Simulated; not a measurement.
# C₃H₆Al (charge +1): single-point calculation

- system: C₃H₆Al, charge +1
- method: RKS wB97M-V/def2-TZVPP

The geometry comes from this level: PBE0-D4/def2-TZVP.

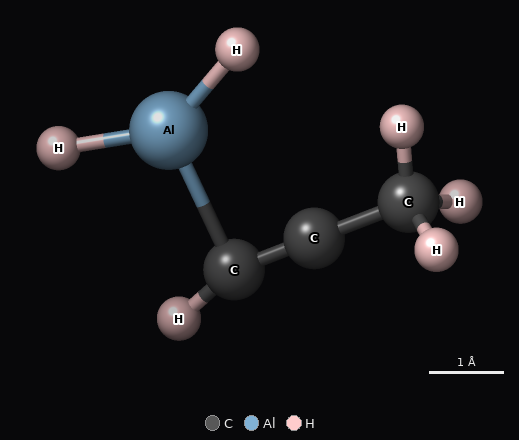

*The structure (ball-and-stick view, seen at a tilt). Sticks mark near contacts.*

Input:
```yaml
crystal:
  periodic: [false, false, false]
  atoms:
    - {symbol: C, position_ang: [-1.097288, 0.030789, -1.605905]}
    - {symbol: C, position_ang: [0.000960, -0.403524, -0.785736]}
    - {symbol: C, position_ang: [0.935747, -0.775192, -0.091045]}
    - {symbol: Al, position_ang: [0.418243, 0.724735, 1.354258]}
    - {symbol: H, position_ang: [-1.804880, -0.792766, -1.734545]}
    - {symbol: H, position_ang: [-1.621097, 0.872615, -1.144337]}
    - {symbol: H, position_ang: [1.793680, -1.332903, 0.240353]}
    - {symbol: H, position_ang: [-0.718455, 0.348913, -2.581126]}
    - {symbol: H, position_ang: [-0.804373, 1.640839, 1.044468]}
    - {symbol: H, position_ang: [1.507243, 0.484753, 2.445586]}
basis:
  gaussian: {orbitals: def2-TZVPP}
total_charge: 1
hamiltonian: {xc: {name: wB97M-V}}
```

Launch command:
```bash
dft run in.yaml --threads 2 --pin off --events-out ev --progress --plain --max-ram 4352MiB
```

Log:
```
Functional definition: wB97M-V
  name "wB97M-V"
  cite "Mardirossian & Head-Gordon, J. Chem. Phys. 144, 214110 (2016) doi:10.1063/1.4952647"
  cite "Becke, J. Chem. Phys. 107, 8554 (1997) doi:10.1063/1.475007"
  cite "Vydrov & Van Voorhis, J. Chem. Phys. 133, 244103 (2010) doi:10.1063/1.3521275"
  # Of w^i u^j: cxij and so on, Table III.
  parameter omega = 0.3/bohr
  parameter cx = 0.15
  parameter cx01 = 1.007
  parameter cx10 = 0.259
  parameter css00 = 0.443
  parameter css04 = -1.437
  parameter css10 = -4.535
  parameter css20 = -3.390
  parameter css43 = 4.278
  parameter cos00 = 1.000
  parameter cos10 = 1.358
  parameter cos20 = 2.924
  parameter cos21 = -8.812
  parameter cos60 = -1.390
  parameter cos61 = 9.142
  parameter b = 6.0
  parameter c = 0.01
  gx(w, u) = 1 - cx + cx01*u + cx10*w
  gss(w, u) = css00 + css04*u^4 + css10*w + css20*w^2 + css43*w^4*u^3
  gos(w, u) = cos00 + cos10*w + (cos20 + cos21*u)*w^2 + (cos60 + cos61*u)*w^6
  exchange = spin_sum(e_x_unif_sr(omega)*gx(b97_w, b97_u_x)) + cx*exact_x_sr(omega) + exact_x_lr(omega)
  correlation = spin_sum(e_c_pw_mod_same_spin*gss(b97_w, b97_u_same))
      + integral(e_c_pw_mod_opposite_spin*gos(b97_w_opposite, b97_u_opposite)) + vv10(b, c)
1166 factors; their error is unknown
306 factors; integrals over basis functions are off by at most 1.7e-5 eV
mean field evaluation 1: about -9788.7222 eV, gradient 5.4e1 eV
mean field evaluation 2: about -9792.2984 eV, gradient 3.8e1 eV
mean field evaluation 4: about -9795.8559 eV, gradient 3.3e0 eV
mean field evaluation 8: about -9795.8919 eV, gradient 3.9e-2 eV
mean field evaluation 16: about -9795.8839 eV, gradient 5.3e-5 eV
mean field -9795.88391684 eV, -359.9920940553 hartree, gradient 5.3e-5 eV, S^2 0.000000; 0 other end points of the search recorded, 0 dependent functions left out
reference -9795.88397146 eV, -359.9920960625 hartree; 18, 18 occupied and 201, 201 virtual orbitals, 1166 factors
Total energy: -9795.88397146 eV, -359.9920960625 hartree
```

Key numbers:

```json
{"quantity": "outcome", "value": "converged"}
{"quantity": "total energy", "value": "−9795.8840 eV"}
{"quantity": "SCF solution under orbital rotations", "value": "stable"}
{"quantity": "hardware", "value": "2 CPU threads, shared host"}
{"quantity": "wall time", "value": "7.5 s (CPU time 14 s)"}
{"quantity": "peak memory", "value": "0.49 GiB"}
```

Hardware: 2 threads of Intel Xeon at 2.3 GHz. The machine was shared, and the program was a development build.
